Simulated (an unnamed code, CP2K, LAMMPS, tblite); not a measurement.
# CP2K on aqueous Na+ and BF4-, 5.0 mol of salt per kg of water at 300 K (78 atoms): settings against a plane-wave reference

Aim: run aqueous Na+ and BF4-, 5.0 mol of salt per kg of water at 300 K (78 atoms) in CP2K and see how near its forces come to a plane-wave reference.

Method: the method is named at each step, in CP2K 2026.2.

## Step 1: Set-up

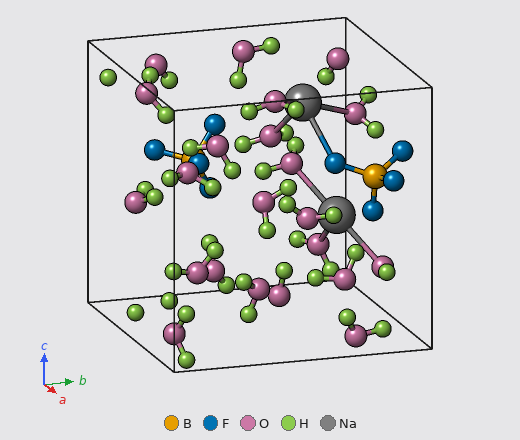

Start, viewed slightly off an axis; boron orange, fluorine blue, oxygen pink, hydrogen green, sodium grey. Bonds to atoms that aren't drawn are left out.

The cell holds 78 atoms: 2 B, 8 F, 22 O, 44 H and 2 Na. Its edges and angles: a = 9.294 Å, b = 9.294 Å, c = 9.294 Å, α = 90.0°, β = 90.0°, γ = 90.0°. 22 H2O, 2 Na+, 2 BF4- placed at random, at 1.27 g/cm³; overlaps pushed apart, then 10 ps at 420 K with stiff harmonic cages for PF6 and BF4 with UFF radii; Joung-Cheatham ions (J. Phys. Chem. B 112, 9020 (2008)); SPC/E water (Berendsen, Grigera and Straatsma, J. Phys. Chem. 91, 6269 (1987)). Snapshot after 20 ps at 300 K and fixed volume.

The yardstick, on the same geometry:

| Quantity | Value |
| --- | --- |
| method | Kohn-Sham DFT, PBE, PAW, plane waves (unnamed code); cutoff 420 eV, Γ point, fermi-dirac smearing of 0.05 eV; PAW set soft_2 |
| r.m.s. force component | 0.6674 eV/Å |
| longest force | 2.937 eV/Å |
| pressure | -1.148 GPa |
| gap (highest filled to lowest empty level) | 3.896 eV |
| SCF cycles | 9 |
| time | 5.1 s on 4 threads of Arm Neoverse V2, shared host |
| CPU time | 19 s |

## Step 2: PBE, DZVP-UZH, 1200/60 Ry, OT DIIS

Method: Kohn-Sham DFT, PBE, GTH-PBE pseudopotentials, Gaussian and plane waves, DZVP-MOLOPT (UZH set), orbital transformation.

Input file input.inp:

```
&GLOBAL
  PROJECT cell
  RUN_TYPE ENERGY_FORCE
  PRINT_LEVEL LOW
&END GLOBAL
&FORCE_EVAL
  METHOD QS
  STRESS_TENSOR ANALYTICAL
  &DFT
    BASIS_SET_FILE_NAME BASIS_MOLOPT_UZH
    POTENTIAL_FILE_NAME POTENTIAL_UZH
    &MGRID
      CUTOFF 1200
      REL_CUTOFF 60
      NGRIDS 5
    &END MGRID
    &QS
      EPS_DEFAULT 1.0E-12
    &END QS
    &SCF
      SCF_GUESS ATOMIC
      EPS_SCF 1.0E-06
      MAX_SCF 30
      &OT
        MINIMIZER DIIS
        PRECONDITIONER FULL_ALL
        ENERGY_GAP 0.001
      &END OT
      &OUTER_SCF
        EPS_SCF 1.0E-06
        MAX_SCF 8
      &END OUTER_SCF
      &PRINT
        &RESTART OFF
        &END RESTART
      &END PRINT
    &END SCF
    &XC
      &XC_FUNCTIONAL PBE
      &END XC_FUNCTIONAL
    &END XC
    &PRINT
      &MULLIKEN ON
      &END MULLIKEN
      &HIRSHFELD ON
        SHAPE_FUNCTION DENSITY
      &END HIRSHFELD
      &MO_CUBES
        NHOMO 1
        NLUMO 4
        WRITE_CUBE F
      &END MO_CUBES
    &END PRINT
  &END DFT
  &SUBSYS
    &CELL
      A 9.29395 0.00000 0.00000
      B 0.00000 9.29395 0.00000
      C 0.00000 0.00000 9.29395
    &END CELL
    &TOPOLOGY
      COORD_FILE_NAME structure.xyz
      COORD_FILE_FORMAT XYZ
    &END TOPOLOGY
    &KIND B
      BASIS_SET DZVP-MOLOPT-PBE-GTH-q3
      POTENTIAL GTH-PBE-q3
    &END KIND
    &KIND F
      BASIS_SET DZVP-MOLOPT-PBE-GTH-q7
      POTENTIAL GTH-PBE-q7
    &END KIND
    &KIND O
      BASIS_SET DZVP-MOLOPT-PBE-GTH-q6
      POTENTIAL GTH-PBE-q6
    &END KIND
    &KIND H
      BASIS_SET DZVP-MOLOPT-PBE-GTH-q1
      POTENTIAL GTH-PBE-q1
    &END KIND
    &KIND Na
      BASIS_SET DZVP-MOLOPT-PBE-GTH-q9
      POTENTIAL GTH-PBE-q9
    &END KIND
  &END SUBSYS
  &PRINT
    &FORCES ON
    &END FORCES
    &STRESS_TENSOR ON
    &END STRESS_TENSOR
  &END PRINT
&END FORCE_EVAL
```

Input file structure.xyz:

```xyz
78

B 7.74084 7.77160 5.85593
F 7.22921 6.49610 6.30139
F 9.14497 7.96036 6.05436
F 7.18803 8.93725 6.50419
F 7.34705 7.81175 4.53145
B 1.07038 3.45828 5.03453
F 2.36986 3.19480 5.28352
F 0.69770 4.33535 6.12574
F 0.25912 2.31680 5.28277
F 0.67632 4.17168 3.88245
O 1.55971 7.77448 1.79280
H 1.75163 8.16641 0.89315
H 0.66433 7.32939 1.77840
O 3.78812 0.84686 8.36669
H 4.14092 1.43285 7.63730
H 2.95752 1.25273 8.74802
O 2.06437 3.84007 1.33052
H 1.63416 4.44344 0.65903
H 1.54503 3.86796 2.18464
O 4.52745 9.11290 1.66408
H 4.34975 0.25781 0.78329
H 5.50657 8.92991 1.75368
O 5.52553 1.74243 5.92573
H 6.09200 0.91889 5.95435
H 6.03066 2.47898 5.47600
O 2.01484 6.66506 4.88276
H 1.82812 5.71039 4.65069
H 1.19204 7.08097 5.27004
O 1.11806 8.63473 8.18806
H 0.52037 8.40303 7.42057
H 1.17522 0.33514 8.27766
O 7.35570 3.69881 2.11047
H 7.12995 3.40707 1.18098
H 7.88164 2.98094 2.56662
O 8.09243 1.96716 7.54483
H 8.28370 2.43780 6.68337
H 7.46481 1.20691 7.37707
O 6.63709 4.11685 4.96910
H 7.13450 4.07428 4.10263
H 6.96860 4.89271 5.50592
O 7.73824 0.52278 0.90681
H 8.25284 0.78701 1.72254
H 8.24624 0.79482 0.08959
O 0.57483 5.40889 8.59096
H 0.60773 6.40102 8.71159
H 0.69370 5.18658 7.62327
O 8.75406 1.01536 3.29898
H 9.00593 0.06905 3.50159
H 8.94320 1.58861 4.09612
O 1.31249 2.01558 8.60573
H 1.32792 2.48632 0.19387
H 0.92624 2.62220 7.91082
O 3.06477 0.69556 4.31555
H 3.89956 1.10059 4.68843
H 2.28891 1.29734 4.50506
O 4.09677 5.21363 6.54238
[... 18 atom lines left out ...]
H 4.35728 8.65044 7.77829
H 5.72749 8.44876 6.91303
Na 3.28671 7.86714 3.28736
Na 5.82071 5.79961 8.13983
```

The run is started by

```bash
> OMP_NUM_THREADS=2 cp2k.psmp -i input.inp > output.txt
```

Numbers of over 12 decimals in the logs are rounded to 6 here.

The program printed:

```text
CP2K| version string:                                       CP2K version 2026.2
 CP2K| Input file name                                                 input.inp
 GLOBAL| Basis set file name                                    BASIS_MOLOPT_UZH
 GLOBAL| Potential file name                                       POTENTIAL_UZH
 GLOBAL| Run type                                                   ENERGY_FORCE
 GLOBAL| Total number of message passing processes                             1
 GLOBAL| Number of threads for this process                                    2
 TOTAL NUMBERS AND MAXIMUM NUMBERS
  Total number of            - Atomic kinds:                                   5
                             - Atoms:                                         78
                             - Shell sets:                                    78
                             - Shells:                                       302
                             - Primitive Cartesian functions:                394
                             - Cartesian basis functions:                    686
                             - Spherical basis functions:                    654
  Maximum angular momentum of- Orbital basis functions:                        2
                             - Local part of the GTH pseudopotential:          2
                             - Non-local part of the GTH pseudopotential:      1
 SCF PARAMETERS         Density guess:                                    ATOMIC
                        max_scf:                                              30
                        eps_scf:                                        1.00E-06
                        Outer loop SCF in use
                        eps_scf                                         1.00E-06
                        max_scf                                                8
 Extrapolation method: initial_guess
 Number of electrons:                                                        256
[... lines left out ...]
  Step     Update method      Convergence         Total energy    Change
[... lines left out ...]
  Total energy:                                              -675.056630
[... lines left out ...]
                                         using   7 DIIS vectors
                                         safer DIIS on
  Preconditioner : FULL_ALL            : diagonalization, state selective
  Precond_solver : DEFAULT
  stepsize       :    0.15000000                  energy_gap     :    0.00100000
  eps_taylor     :   0.10000E-15                  max_taylor     :             4
  ----------------------------------- OT ---------------------------------------
  Step     Update method      Convergence         Total energy    Change
[...]
4 OT DIIS     0.15E+00     0.00000125      -675.0569896426 -7.53E-07
     5 OT DIIS     0.15E+00     0.00000050      -675.0569896499 -7.24E-09
  *** SCF run converged in     5 steps ***
  Electronic density on regular grids:       -256.0000000000       -0.0000000000
  Core density on regular grids:              255.9999999999       -0.0000000001
  Total charge density on r-space grids:       -0.0000000001
  Total charge density g-space grids:          -0.0000000001
  Overlap energy of the core charge distribution:               1.5119e-06
  Self energy of the core charge distribution:              -1698.896132
  Core Hamiltonian energy:                                    495.795612
  Hartree energy:                                             675.464196
  Exchange-correlation energy:                               -147.420667
  Total energy:                                              -675.056990
  outer SCF iter =    2 RMS gradient =   0.50E-06 energy =       -675.0569896499
  outer SCF loop converged in   2 iterations or   35 steps
 !-----------------------------------------------------------------------------!
                     Mulliken Population Analysis
 #  Atom  Element  Kind  Atomic population                           Net charge
       1     B        1          2.455252                              0.544748
       2     F        2          7.345304                             -0.345304
       3     F        2          7.349218                             -0.349218
[...]
77     Na       5          8.083800                              0.916200
      78     Na       5          8.083676                              0.916324
 # Total charge                            256.000000                 -0.000000
 !-----------------------------------------------------------------------------!
 !-----------------------------------------------------------------------------!
                           Hirshfeld Charges
  #Atom  Element  Kind  Ref Charge     Population                    Net charge
      1       B      1       3.000          2.707                         0.293
      2       F      2       7.000          7.109                        -0.109
      3       F      2       7.000          7.081                        -0.081
[...]
77       Na     5       9.000          8.681                         0.319
     78       Na     5       9.000          8.710                         0.290
  Total Charge                                                           -0.000
 !-----------------------------------------------------------------------------!
  Eigenvalues of the occupied subspace spin            1
      -1.84776953     -1.83250057     -1.01623581     -1.00714067
      -0.97500631     -0.96379271     -0.96230241     -0.95725668
      -0.94372471     -0.92246665     -0.81859500     -0.81672820
[...]
-0.07594818     -0.06806009     -0.06407015     -0.05967464
 Fermi Energy [eV] :   -1.623830
  Using OT eigensolver for additional unoccupied orbitals spin            1
  Lowest Eigenvalues of the unoccupied subspace spin            1
 OT| Eigensolver reached convergence in 267 iterations
       0.08332600      0.15282592      0.15846888      0.16204633
 HOMO - LUMO gap [eV] :    3.891245
 ENERGY| Total FORCE_EVAL ( QS ) energy [hartree]           -675.056990
 FORCES| Atomic forces [hartree/bohr]
 FORCES|   Atom     x               y               z               |f|
 FORCES|      1  8.81803450E-05 -1.09201927E-02  1.85029844E-02   2.14853163E-02
 FORCES|      2  1.62000829E-02  2.11212143E-02  8.73006478E-03   2.80136111E-02
 FORCES|      3 -1.28311882E-02 -1.60156208E-02 -1.79793814E-02   2.72836518E-02
[...]
FORCES|     77  1.21302400E-03 -1.59316741E-03  2.73123090E-03   3.38662543E-03
 FORCES|     78 -1.36530204E-02  9.35018389E-03  4.23241668E-03   1.70805227E-02
 FORCES| Sum     2.03343866E-04 -1.66313186E-04  1.58608151E-03
 FORCES| Total atomic force                                       1.60768883E-03
 STRESS| Analytical stress tensor [bar]
 STRESS|                        x                   y                   z
 STRESS|      x        6.51896398535E+03  -3.86264824785E+03  -2.17865882320E+02
 STRESS|      y       -3.86264824785E+03  -1.41026787347E+04   8.65606427097E+03
 STRESS|      z       -2.17865882320E+02   8.65606427097E+03   2.23328948239E+03
 STRESS| 1/3 Trace                                            -1.78347508900E+03
```

Banners, paths, timers and routine set-up lines are dropped from the logs unmarked, and long logs keep their key lines alone; longer cuts are marked.

Against the reference:

- r.m.s. force component: 0.6032 eV/Å
- r.m.s. difference of force components: 124.2 meV/Å
- longest difference of force vectors: 446.4 meV/Å
- force difference over r.m.s. force: 18.61 %
- slope of forces against the reference's: 0.8912
- correlation of force components: 0.986
- gap (highest filled to lowest empty level): 3.891 eV
- gap difference: -0.0045 eV
- pressure: -0.1783 GPa
- pressure difference: 0.9698 GPa

Length of the force difference by element (eV/Å):

| element | atoms | mean | most |
| --- | --- | --- | --- |
| B | 2 | 0.12 | 0.14 |
| F | 8 | 0.26 | 0.34 |
| H | 44 | 0.19 | 0.24 |
| Na | 2 | 0.44 | 0.45 |
| O | 22 | 0.21 | 0.25 |

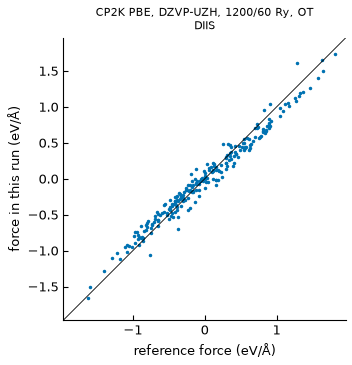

Force components against those of the reference; the line marks equality.

The surroundings of B6, one of the 2 B atoms, nearest first, numbered as they follow in the input and with coordinates relative to it.

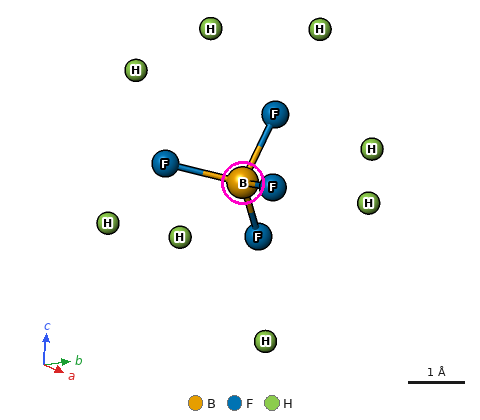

The atoms of the table, within 3.1 Å (arrows a, b, c point along x, y, z); some may hide others; the central atom is ringed.

| atom | x | y | z | distance (Å) | bonds | Hirshfeld charge (e) | Fx | Fy | Fz (eV/Å) |
| --- | --- | --- | --- | --- | --- | --- | --- | --- | --- |
| B6 | 0.00 | 0.00 | 0.00 | 0.00 | 4 | 0.27 | -1.66 | 1.65 | 1.73 |
| F7 | 1.30 | -0.26 | 0.25 | 1.35 | 1 | -0.12 | 1.61 | -0.52 | -0.94 |
| F10 | -0.39 | 0.71 | -1.15 | 1.41 | 1 | -0.12 | 0.58 | -0.79 | -0.40 |
| F9 | -0.81 | -1.14 | 0.25 | 1.42 | 1 | -0.09 | 0.10 | -0.44 | -0.31 |
| F8 | -0.37 | 0.88 | 1.09 | 1.45 | 1 | -0.16 | -0.53 | 0.47 | 0.49 |
| H27 | 0.76 | 2.25 | -0.38 | 2.41 | 1 | 0.12 | -0.26 | 1.40 | 0.27 |
| H49 | -1.42 | -1.87 | -0.94 | 2.53 | 1 | 0.10 | 0.03 | -0.89 | -0.51 |
| H55 | 1.22 | -2.16 | -0.53 | 2.54 | 1 | 0.12 | 1.50 | -0.72 | -0.03 |
| H36 | -2.08 | -1.02 | 1.65 | 2.84 | 1 | 0.12 | -0.51 | -0.81 | 0.71 |
| H19 | 0.47 | 0.41 | -2.85 | 2.92 | 1 | 0.13 | 0.34 | 0.38 | -0.95 |
| H52 | -0.14 | -0.84 | 2.88 | 3.00 | 1 | 0.14 | 0.45 | -0.67 | 1.01 |
| H58 | 2.63 | 0.90 | 1.18 | 3.02 | 1 | 0.13 | 0.13 | 1.21 | 0.37 |
| H46 | -0.38 | 1.73 | 2.59 | 3.14 | 1 | 0.12 | 0.18 | 0.55 | 0.65 |

Forces lie 19 % from the reference's.

## Step 3: GFN1-xTB, OT DIIS

Method: GFN1-xTB tight binding (the program's own implementation), orbital transformation.

Input file input.inp:

```
&GLOBAL
  PROJECT cell
  RUN_TYPE ENERGY_FORCE
  PRINT_LEVEL LOW
&END GLOBAL
&FORCE_EVAL
  METHOD QS
  STRESS_TENSOR ANALYTICAL
  &DFT
    &QS
      METHOD XTB
      &XTB
        GFN_TYPE 1
        DO_EWALD T
        CHECK_ATOMIC_CHARGES F
      &END XTB
    &END QS
    &SCF
      SCF_GUESS ATOMIC
      EPS_SCF 1.0E-06
      MAX_SCF 30
      &OT
        MINIMIZER DIIS
        PRECONDITIONER FULL_SINGLE_INVERSE
      &END OT
      &OUTER_SCF
        EPS_SCF 1.0E-06
        MAX_SCF 8
      &END OUTER_SCF
      &PRINT
        &RESTART OFF
        &END RESTART
      &END PRINT
    &END SCF
    &PRINT
      &MULLIKEN ON
      &END MULLIKEN
      &MO_CUBES
        NHOMO 1
        NLUMO 4
        WRITE_CUBE F
      &END MO_CUBES
    &END PRINT
  &END DFT
  &SUBSYS
    &CELL
      A 9.29395 0.00000 0.00000
      B 0.00000 9.29395 0.00000
      C 0.00000 0.00000 9.29395
    &END CELL
    &COORD
      B 7.74084 7.77160 5.85593
      F 7.22921 6.49610 6.30139
      F 9.14497 7.96036 6.05436
      F 7.18803 8.93725 6.50419
      F 7.34705 7.81175 4.53145
      B 1.07038 3.45828 5.03453
      F 2.36986 3.19480 5.28352
      F 0.69770 4.33535 6.12574
      F 0.25912 2.31680 5.28277
      F 0.67632 4.17168 3.88245
      O 1.55971 7.77448 1.79280
      H 1.75163 8.16641 0.89315
      H 0.66433 7.32939 1.77840
      O 3.78812 0.84686 8.36669
      H 4.14092 1.43285 7.63730
      H 2.95752 1.25273 8.74802
      O 2.06437 3.84007 1.33052
      H 1.63416 4.44344 0.65903
      H 1.54503 3.86796 2.18464
      O 4.52745 9.11290 1.66408
[... 54 atom lines left out ...]
      H 4.35728 8.65044 7.77829
      H 5.72749 8.44876 6.91303
      Na 3.28671 7.86714 3.28736
      Na 5.82071 5.79961 8.13983
    &END COORD
  &END SUBSYS
  &PRINT
    &FORCES ON
    &END FORCES
    &STRESS_TENSOR ON
    &END STRESS_TENSOR
  &END PRINT
&END FORCE_EVAL
```

The run is started by

```bash
> OMP_NUM_THREADS=1 cp2k.psmp -i input.inp > output.txt
```

The program printed:

```text
CP2K| version string:                                       CP2K version 2026.2
 CP2K| Input file name                                                 input.inp
 GLOBAL| Basis set file name                                           BASIS_SET
 GLOBAL| Potential file name                                           POTENTIAL
 GLOBAL| Run type                                                   ENERGY_FORCE
 GLOBAL| Total number of message passing processes                             1
 GLOBAL| Number of threads for this process                                    1
[... lines left out ...]
 Number of electrons:                                                        240
[... lines left out ...]
  Step     Update method    Convergence         Total energy    Change
[... lines left out ...]
  *** SCF run converged in    20 steps ***
[... lines left out ...]
  Total energy:                                              -172.496271
[... lines left out ...]
  outer SCF loop converged in   1 iterations or   20 steps
[... lines left out ...]
      -0.68379769     -0.67876656     -0.67596278     -0.67471127
[...]
-0.39802909     -0.39346755     -0.39286166     -0.38423634
      -0.38286482     -0.38254789     -0.36967109     -0.36551543
 Fermi Energy [eV] :   -9.946181
 ENERGY| Total FORCE_EVAL ( QS ) energy [hartree]           -172.496271
 FORCES| Atomic forces [hartree/bohr]
 FORCES|   Atom     x               y               z               |f|
 FORCES|      1 -2.15649130E-03 -4.67895159E-03  1.61580886E-02   1.69595658E-02
 FORCES|      2  1.82939496E-02  3.01313966E-02  8.83314399E-04   3.52611670E-02
 FORCES|      3 -2.52565898E-02 -1.69011577E-02 -1.71363701E-02   3.48883883E-02
[...]
FORCES|     77 -6.29677843E-04  9.07416752E-04  1.41099420E-04   1.11346684E-03
 FORCES|     78 -8.36828522E-04  3.97553265E-03  2.76668809E-03   4.91525226E-03
 FORCES| Sum     3.20620266E-15  6.55812210E-15 -2.23085439E-15
 FORCES| Total atomic force                                       7.63317839E-15
 STRESS| Analytical stress tensor [bar]
 STRESS|                        x                   y                   z
 STRESS|      x       -5.81626642867E+04  -2.30957534694E+03  -2.01123892250E+03
 STRESS|      y       -2.30957534694E+03  -7.94017483465E+04   5.89682580437E+03
 STRESS|      z       -2.01123892250E+03   5.89682580437E+03  -5.95179800748E+04
 STRESS| 1/3 Trace                                            -6.56941309027E+04
```

Against the reference:

```yaml
r_m_s_force_component: 0.8278 eV/Å
r_m_s_difference_of_force_components: 321.1 meV/Å
longest_difference_of_force_vectors: 915.8 meV/Å
force_difference_over_r_m_s_force: 48.11 %
slope_of_forces_against_the_reference_s: 1.153
correlation_of_force_components: 0.93
pressure: -6.569 GPa
pressure_difference: -5.421 GPa
```

Against the first run (19 %), the force difference from the reference is 48 % (20 SCF steps against 35); the model has changed, so this is no error of the program alone.

(Continued in part 2 of 3.)

[Also dropped from logs without a mark: logging warnings of Python, and SIESTA's first energy breakdown and zero terms.]

[Logs are printed without paths, hosts, clocks, repeated set-up lines and the standing remarks that a program may print on its own settings, such as how far it seeks lower states.]

[Hosts, paths, dates, database ids (printed as entryN), source tags and the programs' standing remarks are cut or masked in the printed files.]
